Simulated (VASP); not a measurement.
# MnCuO2 (Crednerite): magnetic orders, part 2 of 4

Wanted: the lowest of several collinear orders of MnCuO2 (Crednerite). The start is a cell from a database of measured crystal structures.

VASP 6.6.1, plane waves and PAW; the level of theory is named at each step.

So far. Step 2 (Relax in the ferromagnetic state): The run met its time limit with a largest force of 0.08 eV/Å at its last finished step, short of the threshold. The session accepts it under a looser, picked bar, without proof that a minimum is near.

The database entry behind the starting cell differs from later determinations by our own check (a about 1 % short, old inner coordinates), so it need not match the best structure at ambient conditions.

### Step 3. Magnetic order, start order fm, signs ++++

This step: LDA, DFT+U (Cu d 6 eV, Mn d 2 eV), spin-polarised, from parallel moments; plane waves and PAW (Cu, Mn, O) (VASP 6.6.1).

Each run starts from other signs of the moments at the same geometry and cutoff; gentle mixing helps it keep them. Any wave vector in a name is a fraction of the reciprocal vectors of the first cell as typed.

Input file INCAR:

```
SYSTEM = MnCuO2
PREC = Accurate
ENCUT = 480
EDIFF = 1E-06
NELM = 150
ISMEAR = 0
SIGMA = 0.05
LREAL = .FALSE.
ALGO = Normal
GGA = CA
NBANDS = 44
ISPIN = 2
MAGMOM = 0.6 0.6 4 4 0 0 0 0
LDAU = .TRUE.
LDAUTYPE = 2
LDAUL = 2 2 -1
LDAUU = 6 2 0
LDAUJ = 0 0 0
LDAUPRINT = 1
LASPH = .TRUE.
LMAXMIX = 4
LORBIT = 11
LWAVE = .FALSE.
LCHARG = .TRUE.
KPAR = 2
AMIX = 0.2
BMIX = 1E-04
AMIX_MAG = 0.8
BMIX_MAG = 1E-04
```

Input file POSCAR:

```
MnCuO2
1.0
    2.7174761298     -1.4276487523     -0.0161108831
    5.4349032999      2.8551777669     -0.0321518612
   -1.4946150371      0.0000824434      5.6255230177
Cu Mn O
2 2 4
Direct
    0.5000000000      0.2500000000      0.5000000000
    0.5000000000      0.7500000000      0.5000000000
    0.0000000000      0.0000000000      0.0000000000
    0.0000000000      0.5000000000      0.0000000000
    0.5891708122      0.2945953265      0.8180175100
    0.5891708122      0.7945953265      0.8180175100
    0.4108291878      0.2054046735      0.1819824900
    0.4108291878      0.7054046735      0.1819824900
```

Input file KPOINTS:

```
Automatic mesh
0
Gamma
7 4 3
0 0 0
```

PAW data sets: Cu, Mn and O (LDA family, release 64).

Launch:

```
$ mpirun -np 2 vasp_std
```

Log:

```text
[... set-up lines as in an earlier step ...]
 entering main loop
       N       E                     dE             d eps       ncg     rms          rms(c)
DAV:   1     0.712746161548E+03    0.71275E+03   -0.24665E+04  7856   0.182E+03
DAV:   2     0.896780052303E+02   -0.62307E+03   -0.57718E+03  7616   0.448E+02
DAV:   3    -0.535211250746E+02   -0.14320E+03   -0.13154E+03  9516   0.231E+02
DAV:   4    -0.655641648564E+02   -0.12043E+02   -0.11872E+02 11372   0.770E+01
DAV:   5    -0.657736066746E+02   -0.20944E+00   -0.20909E+00 11396   0.123E+01    0.334E+01
DAV:   6    -0.560253122218E+02    0.97483E+01   -0.21604E+01 13104   0.612E+01    0.275E+01
DAV:   7    -0.556688178831E+02    0.35649E+00   -0.45013E+00 12892   0.264E+01    0.215E+01
DAV:   8    -0.555597686923E+02    0.10905E+00   -0.37451E-01 12056   0.793E+00    0.137E+01
DAV:   9    -0.554838188258E+02    0.75950E-01   -0.98737E-02 13924   0.954E+00    0.398E+00
DAV:  10    -0.554692985438E+02    0.14520E-01   -0.47380E-02 11680   0.511E+00    0.415E-01
DAV:  11    -0.554683732661E+02    0.92528E-03   -0.16740E-02 12888   0.174E+00    0.284E-01
DAV:  12    -0.554683573510E+02    0.15915E-04   -0.23995E-03 11192   0.489E-01    0.186E-01
DAV:  13    -0.554682392947E+02    0.11806E-03   -0.52322E-04 12032   0.228E-01    0.118E-01
DAV:  14    -0.554682481951E+02   -0.89004E-05   -0.11572E-04 11980   0.154E-01    0.561E-02
DAV:  15    -0.554682488516E+02   -0.65653E-06   -0.36948E-05 13368   0.705E-02    0.310E-02
DAV:  16    -0.554682480915E+02    0.76010E-06   -0.13440E-05 10756   0.384E-02    0.143E-02
DAV:  17    -0.554682477290E+02    0.36243E-06   -0.72634E-07  4856   0.237E-02
   1 F= -.55468248E+02 E0= -.55468244E+02  d E =-.744036E-05  mag=     8.0000
```

The job ended after 3.3 min (2 MPI ranks of Intel Xeon Platinum 8259CL at 2.50GHz (Skylake/Cascade Lake), shared host; peak memory 0.65 GiB; 5.8 min of CPU time).

Parts of OUTCAR (step 3):

```text
ion  position               nearest neighbor table
   1  0.500  0.250  0.500-   5 1.79   7 1.79
   2  0.500  0.750  0.500-   6 1.79   8 1.79
   3  0.000  0.000  0.000-   5 1.91   8 1.91   6 1.91   7 1.91   6 2.21   7 2.21   4 2.86   4 2.86
                             4 3.07   4 3.07
   4  0.000  0.500  0.000-   6 1.91   7 1.91   5 1.91   8 1.91   8 2.21   5 2.21   3 2.86   3 2.86
                             3 3.07   3 3.07
   5  0.589  0.295  0.818-   1 1.79   3 1.91   4 1.91   4 2.21
   6  0.589  0.795  0.818-   2 1.79   4 1.91   3 1.91   3 2.21
   7  0.411  0.205  0.182-   1 1.79   4 1.91   3 1.91   3 2.21
   8  0.411  0.705  0.182-   2 1.79   3 1.91   4 1.91   4 2.21

  LATTYP: Found a triclinic cell.
 ALAT       =     3.0697096013
 B/A-ratio  =     1.8602656322
 C/A-ratio  =     1.8961682274
 COS(alpha) =     0.0000281965
 COS(beta)  =     0.2323916215
 COS(gamma) =     0.4650838136

 Subroutine GETGRP returns: Found  2 space group operations
 (whereof  2 operations were pure point group operations)

The static configuration has the point symmetry S_2 .

 Found     43 irreducible k-points:

   k-points           NKPTS =     43   k-points in BZ     NKDIM =     43   number of bands    NBANDS=     44

   dimension x,y,z NGX =    24 NGY =   48 NGZ =   42
   dimension x,y,z NGXF=    48 NGYF=   96 NGZF=   84

   ENCUT  =  480.0 eV  35.28 Ry    5.94 a.u.   5.48 10.97 10.40*2*pi/ulx,y,z

   NELECT =      60.0000    total number of electrons

 k-points in reciprocal lattice and weights: Automatic mesh
   0.00000000  0.00000000  0.00000000       0.012
   0.14285714  0.00000000  0.00000000       0.024
   0.28571429  0.00000000  0.00000000       0.024
   0.42857143  0.00000000  0.00000000       0.024
   0.00000000  0.25000000  0.00000000       0.024
   0.14285714  0.25000000  0.00000000       0.024
   0.28571429  0.25000000  0.00000000       0.024
   0.42857143  0.25000000  0.00000000       0.024
  -0.42857143  0.25000000 -0.00000000       0.024
[...]
-0.28571429 -0.25000000  0.33333333       0.024
  -0.14285714 -0.25000000  0.33333333       0.024

atom =   1  type =  1  l = 2

 onsite density matrix

spin component  1

  0.9546 -0.0014 -0.0000  0.0000 -0.0000
 -0.0014  0.9616  0.0000 -0.0000 -0.0000
 -0.0000  0.0000  0.8874  0.0012 -0.0016
  0.0000 -0.0000  0.0012  0.9713  0.0004
 -0.0000 -0.0000 -0.0016  0.0004  0.9538

spin component  2

  0.9542 -0.0002  0.0000  0.0000 -0.0000
 -0.0002  0.9693 -0.0000  0.0000 -0.0000
  0.0000 -0.0000  0.8758 -0.0003 -0.0003
  0.0000  0.0000 -0.0003  0.9683  0.0009
 -0.0000 -0.0000 -0.0003  0.0009  0.9538

 occupancies and eigenvectors

  o =  0.8758  v =  0.0000  0.0000  0.0000  0.0000  0.0000 -0.0000  0.0001  1.0000  0.0033  0.0042      0.0000  0.0000  0.0000  0.0000  0.0000  0.0000  0.0000  0.0000  0.0000  0.0000
  o =  0.8873  v =  0.0001 -0.0001  0.9996 -0.0145  0.0245  0.0000  0.0000  0.0000  0.0000  0.0000      0.0000  0.0000  0.0000  0.0000  0.0000  0.0000  0.0000  0.0000  0.0000  0.0000
  o =  0.9537  v =  0.0000  0.0000  0.0000  0.0000  0.0000 -0.0017 -0.0000  0.0040  0.0597 -0.9982      0.0000  0.0000  0.0000  0.0000  0.0000  0.0000  0.0000  0.0000  0.0000  0.0000
  o =  0.9538  v =  0.0017  0.0004 -0.0247 -0.0199  0.9995  0.0000  0.0000  0.0000  0.0000  0.0000      0.0000  0.0000  0.0000  0.0000  0.0000  0.0000  0.0000  0.0000  0.0000  0.0000
  o =  0.9542  v =  0.0000  0.0000  0.0000  0.0000  0.0000  0.9999  0.0115  0.0000  0.0000 -0.0017      0.0000  0.0000  0.0000  0.0000  0.0000  0.0000  0.0000  0.0000  0.0000  0.0000
  o =  0.9543  v =  0.9825  0.1861 -0.0000  0.0001 -0.0017  0.0000  0.0000  0.0000  0.0000  0.0000      0.0000  0.0000  0.0000  0.0000  0.0000  0.0000  0.0000  0.0000  0.0000  0.0000
  o =  0.9619  v =  0.1861 -0.9825 -0.0001 -0.0007  0.0001  0.0000  0.0000  0.0000  0.0000  0.0000      0.0000  0.0000  0.0000  0.0000  0.0000  0.0000  0.0000  0.0000  0.0000  0.0000
  o =  0.9684  v =  0.0000  0.0000  0.0000  0.0000  0.0000 -0.0001  0.0002  0.0035 -0.9982 -0.0597      0.0000  0.0000  0.0000  0.0000  0.0000  0.0000  0.0000  0.0000  0.0000  0.0000
  o =  0.9693  v =  0.0000  0.0000  0.0000  0.0000  0.0000  0.0115 -0.9999  0.0001 -0.0002  0.0000      0.0000  0.0000  0.0000  0.0000  0.0000  0.0000  0.0000  0.0000  0.0000  0.0000
  o =  0.9714  v = -0.0001  0.0007 -0.0140 -0.9997 -0.0203  0.0000  0.0000  0.0000  0.0000  0.0000      0.0000  0.0000  0.0000  0.0000  0.0000  0.0000  0.0000  0.0000  0.0000  0.0000

atom =   2  type =  1  l = 2

 onsite density matrix

spin component  1

spin component  2

 occupancies and eigenvectors

atom =   3  type =  2  l = 2

 onsite density matrix

spin component  1

  0.8006  0.2154 -0.0000  0.0000  0.0000
  0.2154  0.6181  0.0000 -0.0001 -0.0001
 -0.0000  0.0000  0.9464 -0.0057  0.0009
  0.0000 -0.0001 -0.0057  0.9561  0.0086
  0.0000 -0.0001  0.0009  0.0086  0.9608

spin component  2

  0.1388 -0.1035 -0.0000 -0.0000 -0.0000
 -0.1035  0.2165 -0.0000 -0.0000  0.0000
 -0.0000 -0.0000  0.0582 -0.0089  0.0050
 -0.0000 -0.0000 -0.0089  0.1193  0.0409
 -0.0000  0.0000  0.0050  0.0409  0.1187

 occupancies and eigenvectors

  o =  0.0541  v =  0.0000  0.0000  0.0000  0.0000  0.0000 -0.0005 -0.0004 -0.9249 -0.2848  0.2518      0.0000  0.0000  0.0000  0.0000  0.0000  0.0000  0.0000  0.0000  0.0000  0.0000
  o =  0.0671  v =  0.0000  0.0000  0.0000  0.0000  0.0000  0.8221  0.5693 -0.0008  0.0002 -0.0001      0.0000  0.0000  0.0000  0.0000  0.0000  0.0000  0.0000  0.0000  0.0000  0.0000
  o =  0.0822  v =  0.0000  0.0000  0.0000  0.0000  0.0000  0.0004  0.0003  0.3791 -0.6422  0.6662      0.0000  0.0000  0.0000  0.0000  0.0000  0.0000  0.0000  0.0000  0.0000  0.0000
  o =  0.1600  v =  0.0000  0.0000  0.0000  0.0000  0.0000 -0.0000 -0.0001 -0.0280  0.7117  0.7019      0.0000  0.0000  0.0000  0.0000  0.0000  0.0000  0.0000  0.0000  0.0000  0.0000
  o =  0.2882  v =  0.0000  0.0000  0.0000  0.0000  0.0000 -0.5693  0.8221  0.0000  0.0000  0.0001      0.0000  0.0000  0.0000  0.0000  0.0000  0.0000  0.0000  0.0000  0.0000  0.0000
  o =  0.4755  v =  0.5522 -0.8337  0.0001 -0.0002 -0.0001  0.0000  0.0000  0.0000  0.0000  0.0000      0.0000  0.0000  0.0000  0.0000  0.0000  0.0000  0.0000  0.0000  0.0000  0.0000
  o =  0.9425  v =  0.0141  0.0094  0.8087  0.5168 -0.2804  0.0000  0.0000  0.0000  0.0000  0.0000      0.0000  0.0000  0.0000  0.0000  0.0000  0.0000  0.0000  0.0000  0.0000  0.0000
  o =  0.9433  v =  0.8336  0.5522 -0.0144 -0.0076  0.0049  0.0000  0.0000  0.0000  0.0000  0.0000      0.0000  0.0000  0.0000  0.0000  0.0000  0.0000  0.0000  0.0000  0.0000  0.0000
  o =  0.9531  v = -0.0008 -0.0006 -0.5717  0.5792 -0.5811  0.0000  0.0000  0.0000  0.0000  0.0000      0.0000  0.0000  0.0000  0.0000  0.0000  0.0000  0.0000  0.0000  0.0000  0.0000
  o =  0.9677  v =  0.0007  0.0007  0.1379 -0.6303 -0.7640  0.0000  0.0000  0.0000  0.0000  0.0000      0.0000  0.0000  0.0000  0.0000  0.0000  0.0000  0.0000  0.0000  0.0000  0.0000

atom =   4  type =  2  l = 2

 onsite density matrix

spin component  1

spin component  2

 occupancies and eigenvectors

 average (electrostatic) potential at core
       1 -65.4604       2 -65.4604       3 -46.3702       4 -46.3702       5 -72.3197
       6 -72.3197       7 -72.3197       8 -72.3197

 E-fermi :   5.0365

 spin component 1
 k-point     1 :       0.0000    0.0000    0.0000
  band No.  band energies     occupation
    ...
     30       2.1073      1.00000
     31       2.1834      1.00000
     32       3.4796      1.00000
     33       4.2940      1.00000
     34       4.9383      0.99725
     35       5.7230      0.00000
     36       6.4502      0.00000
     37       6.7497      0.00000
     38       7.9092      0.00000
     39      10.5786      0.00000
    ...

 k-point     2 :       0.1429    0.0000    0.0000
  band No.  band energies     occupation
    ...
     30       2.4469      1.00000
     31       2.4829      1.00000
     32       3.3058      1.00000
     33       4.1426      1.00000
     34       4.6512      1.00000
     35       5.5876      0.00000
     36       5.9999      0.00000
     37       7.1276      0.00000
     38       8.1458      0.00000
     39      11.5009      0.00000
    ...

 k-point     3 :       0.2857    0.0000    0.0000
  band No.  band energies     occupation
    ...
     30       2.4613      1.00000
     31       2.8202      1.00000
     32       3.1093      1.00000
     33       4.0125      1.00000
     34       4.2168      1.00000
     35       5.5987      0.00000
     36       5.7463      0.00000
     37       7.6030      0.00000
     38       8.2992      0.00000
     39      11.6130      0.00000
    ...

 k-point     4 :       0.4286    0.0000    0.0000
  band No.  band energies     occupation
    ...
     30       2.3636      1.00000
     31       2.9352      1.00000
     32       3.3060      1.00000
     33       4.2185      1.00000
     34       4.2649      1.00000
     35       5.6879      0.00000
     36       6.2848      0.00000
     37       7.6319      0.00000
     38       7.8486      0.00000
     39      10.9818      0.00000
    ...

 k-point     5 :       0.0000    0.2500    0.0000
  band No.  band energies     occupation
    ...
     30       2.3588      1.00000
     31       2.5758      1.00000
     32       3.0148      1.00000
     33       4.2192      1.00000
     34       4.7126      1.00000
     35       5.6331      0.00000
     36       6.0811      0.00000
     37       7.0556      0.00000
     38       7.7673      0.00000
     39      11.5334      0.00000
    ...

 k-point     6 :       0.1429    0.2500    0.0000
  band No.  band energies     occupation
    ...
     30       2.3669      1.00000
     31       2.5692      1.00000
     32       3.4064      1.00000
     33       4.1079      1.00000
     34       4.4509      1.00000
     35       5.6957      0.00000
     36       6.4106      0.00000
     37       7.0764      0.00000
     38       8.3051      0.00000
     39      11.0948      0.00000
    ...

  Total        0.1842445      0.1379467     -0.0446801     -0.0002082      0.0004432     -0.0806720
  in kB        3.3868045      2.5357532     -0.8213154     -0.0038262      0.0081479     -1.4829224
  external PRESSURE =       1.7004141 kB  Pullay stress =       0.0000000 kB

  energy-cutoff  :      480.00
  volume of cell :       87.16
      direct lattice vectors                 reciprocal lattice vectors
     2.717476130 -1.427648752 -0.016110883     0.184281213 -0.350232565  0.048965820
     5.434903300  2.855177767 -0.032151861     0.092144440  0.175117263  0.024478796
    -1.494615037  0.000082443  5.625523018     0.001054399 -0.000002170  0.178041387

 POSITION                                       TOTAL-FORCE (eV/Angst)
 -----------------------------------------------------------------------------------
      1.97016      0.00001      2.79667         0.000000     -0.000000      0.000000
      4.68761      1.42760      2.78059         0.000000     -0.000000      0.000000
      0.00000      0.00000      0.00000         0.000000     -0.000000      0.000000
      2.71745      1.42759     -0.01608         0.000000     -0.000000      0.000000
      1.97953      0.00006      4.58281         0.077597     -0.000160     -0.047173
      4.69699      1.42765      4.56674         0.077597     -0.000160     -0.047173
      1.96078     -0.00004      1.01052        -0.077597      0.000160      0.047173
      4.67823      1.42755      0.99445        -0.077597      0.000160      0.047173
 -----------------------------------------------------------------------------------
    total drift:                                0.000000     -0.000000     -0.000000

  FREE ENERGIE OF THE ION-ELECTRON SYSTEM (eV)
  ---------------------------------------------------
  free  energy   TOTEN  =       -55.4682477290 eV

  energy  without entropy=      -55.4682402887  energy(sigma->0) =      -55.46824401

 total charge
# of ion       s       p       d       tot
------------------------------------------
    1        0.436   0.354   9.425  10.215
    2        0.436   0.354   9.425  10.215
    3        0.317   0.452   4.907   5.675
    4        0.317   0.452   4.907   5.675
    5        1.552   3.481   0.000   5.032
    6        1.552   3.481   0.000   5.032
    7        1.552   3.481   0.000   5.032
    8        1.552   3.481   0.000   5.032
--------------------------------------------------
tot          7.714  15.533  28.663  51.910

 magnetization (x)
# of ion       s       p       d       tot
------------------------------------------
    1        0.017   0.011   0.007   0.035
    2        0.017   0.011   0.007   0.035
    3        0.033   0.026   3.626   3.685
    4        0.033   0.026   3.626   3.685
    5        0.008   0.050   0.000   0.058
    6        0.008   0.050   0.000   0.058
    7        0.008   0.050   0.000   0.058
    8        0.008   0.050   0.000   0.058
--------------------------------------------------
tot          0.132   0.276   7.266   7.674

[... 6 further parts left out ...]
```

The magnetic state follows from one typed start and may not be the lowest. The gap is read on the k-mesh alone, so it is an upper bound where the band edges lie off the mesh. The data set Mn keeps the semicore shell frozen, which is cheaper and a little less accurate.

A gap read on the k-mesh alone can miss the band edges.

Numbers from this step:

```
electronic cycles                                 : 17
electrons                                         : 60
free energy (TOTEN)                               : -55.4682 eV
Fermi energy                                      : 5.037 eV
moment of the cell, from the last line of the log : 8 μB
metallic                                          : no
gap on the k-mesh                                 : 0.2051 eV
least direct gap on the k-mesh                    : 0.5021 eV
```

Spin moment in the PAW sphere by atom:

```
atom  spin moment in the PAW sphere (μB)
 Cu1                                0.04
 Cu2                                0.04
 Mn3                                3.69
 Mn4                                3.69
  O5                                0.06
  O6                                0.06
  O7                                0.06
  O8                                0.06
```

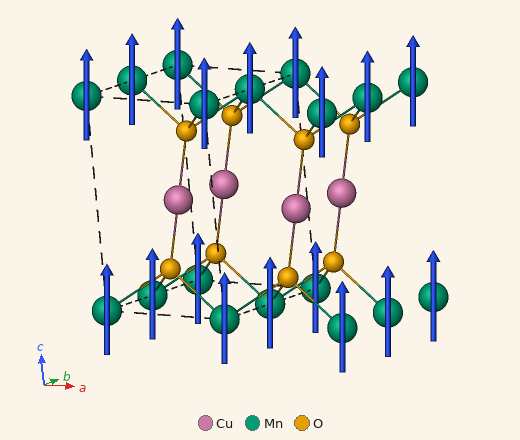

Spin moment in the PAW sphere as arrows, the longest 3.69 μB. Up and down stand for the sign. Arrows give size and sign along the axis of quantisation, drawn up and down the page. Bonds to atoms that aren't drawn are left out. 2×1×1 cells are drawn. Some periodic images of atoms are drawn too.

Force by atom:

```
atom  x (eV/Å)  y (eV/Å)  z (eV/Å)    size
 Cu1    0.0000    0.0000    0.0000  0.0000
 Cu2    0.0000    0.0000    0.0000  0.0000
 Mn3    0.0000    0.0000    0.0000  0.0000
 Mn4    0.0000    0.0000    0.0000  0.0000
  O5    0.0776   -0.0002   -0.0472  0.0908
  O6    0.0776   -0.0002   -0.0472  0.0908
  O7   -0.0776    0.0002    0.0472  0.0908
  O8   -0.0776    0.0002    0.0472  0.0908
```

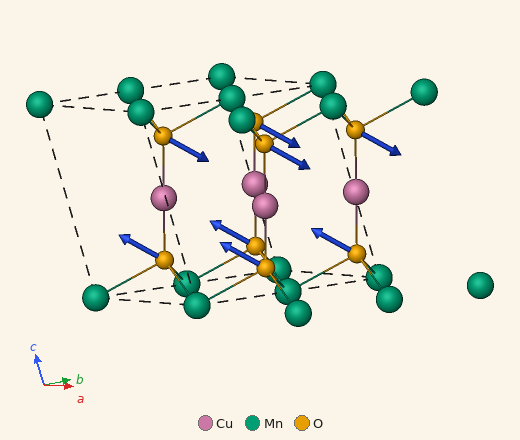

Force as arrows, the longest 0.0908 eV/Å. Bonds to atoms that aren't drawn are left out. 2×1×1 cells are drawn. Some periodic images of atoms are drawn too.

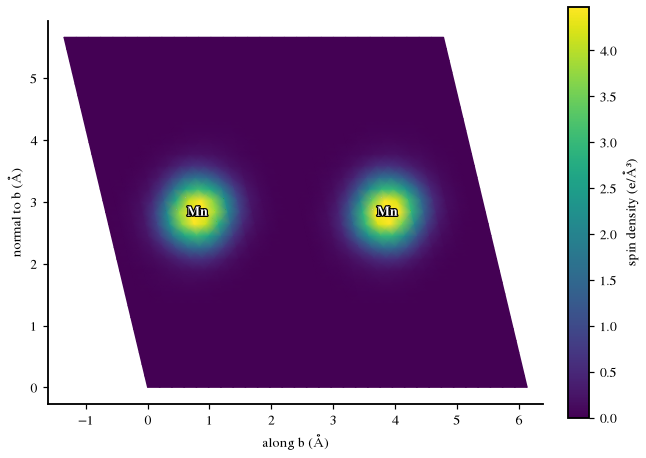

Spin density in the bc plane at fractional x = 0.000, with atoms of Mn within 0.2 Å of it. The map starts off the cell's origin, so that atoms lie inside it.

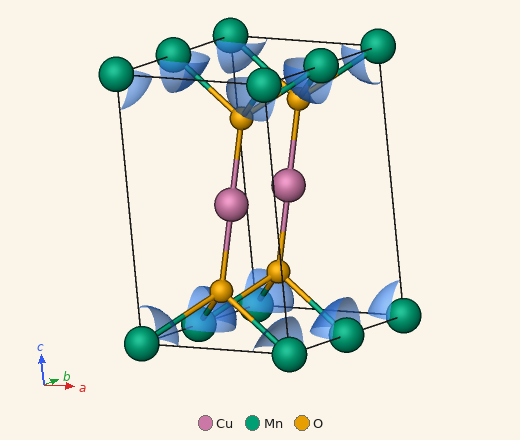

Surface of spin density = 0.57 e/Å³, which holds about 70 % of the integral of its size. Bonds to atoms that aren't drawn are left out.

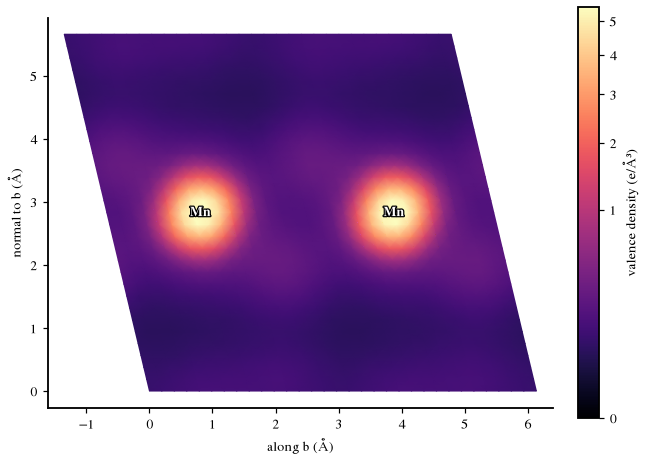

Valence density in the bc plane at fractional x = 0.000, with atoms of Mn within 0.2 Å of it. It is the smooth field of the valence electrons, not physical close to the nuclei. The map starts off the cell's origin, so that atoms lie inside it. The colour scale is stretched toward low values.

The largest moment at the end is 3.69 μB, and the moments of the cell sum to 8.00 μB.

(Continued in part 3 of 4.)

[Lines on the potential files, build, host, timing and source positions are cut from VASP's logs without a mark.]

[Logs are printed without paths, hosts, clocks, repeated set-up lines and the standing remarks that a program may print on its own settings, such as how far it seeks lower states.]

[Hosts, paths, dates, database ids (printed as entryN), source tags and the programs' standing remarks are cut or masked in the printed files.]

[Runs that stopped without an error message from VASP are left out.]

[In band tables of VASP the shares of atoms and orbitals are scaled to a sum of 1 inside the atoms' spheres.]
